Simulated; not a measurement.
# How the atoms sit in Ca₅Ge₃

Ca₅Ge₃ (space group I4/mcm, No. 140), with a = 7.616 Å and c = 14.652 Å. This is the relaxed structure, by PBEsol.

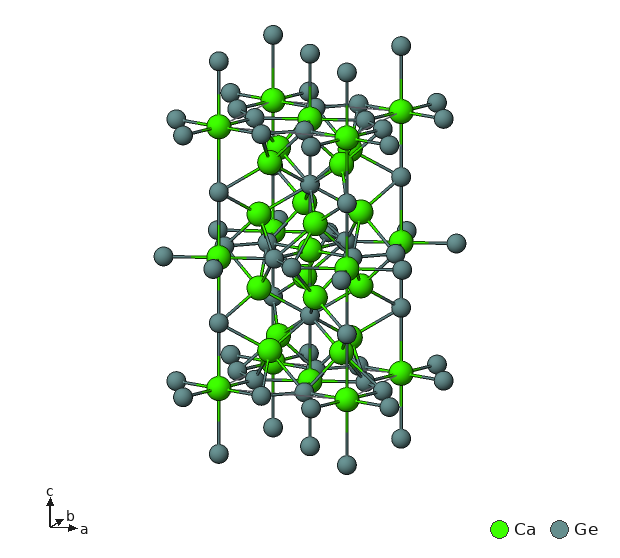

Atoms beyond the cell are drawn where they complete the neighbours of those inside.

Of the 20 Ca atoms in the cell, 4 have six Ge neighbours, four at 3.04 Å and two at 3.66 Å, at the corners of a distorted octahedron. The other 16 have five Ge neighbours, three at 3.02–3.09 Å and two at 3.23 Å. Taken together, the bonds run through the whole crystal in three dimensions.

The conventional cell holds 4 formula units in 849.9 Å³, which makes a density of 3.27 g/cm³. Whether Ca₅Ge₃ takes this structure at room conditions isn't tested here.

Run time: 4.9 min on 4 threads of Arm Neoverse N1, shared host (cell relaxation, PBEsol, Ca5Ge3, 16 atoms, k-mesh 7×7×7, cutoff 420 eV).
